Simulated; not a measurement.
# How KBr expands on heating

KBr in the cubic space group Fm3̄m, with a = 6.372 Å. Computed with LDA phonons in the quasi-harmonic approximation.

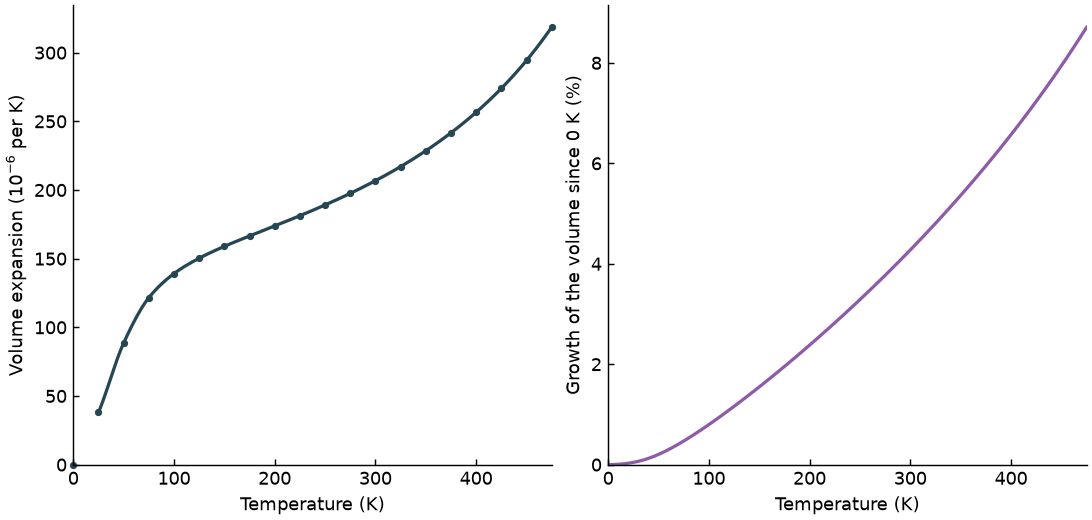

At 300 K the volume grows by 206.8 × 10⁻⁶ per kelvin, which is 68.9 × 10⁻⁶ for a length. From 0 to 475 K the volume grows by 8.71 % in all. These are quasi-harmonic values: phonons at several volumes, no other anharmonic effects.

Wall times in the study that this comes from, which may hold more runs than are used here (unnamed code, LDA, KBr, 2 atoms), all on 4 threads of Arm Neoverse V1, shared host:

| run | k-mesh | cutoff | q-mesh | runs | wall time |
| --- | --- | --- | --- | --- | --- |
| SCF | 6×6×6 | 420 eV | – | 1 | 0.92 s |
| cell relaxation | 6×6×6 | 420 eV | – | 2 | 1.2 to 2.2 s each |
| cell relaxation | 8×8×8 | 420 eV | – | 1 | 1.8 s |
| DFPT phonons and thermal expansion | 8×8×8 | 487.2 eV | 1×1×1 | 1 | 50 s |
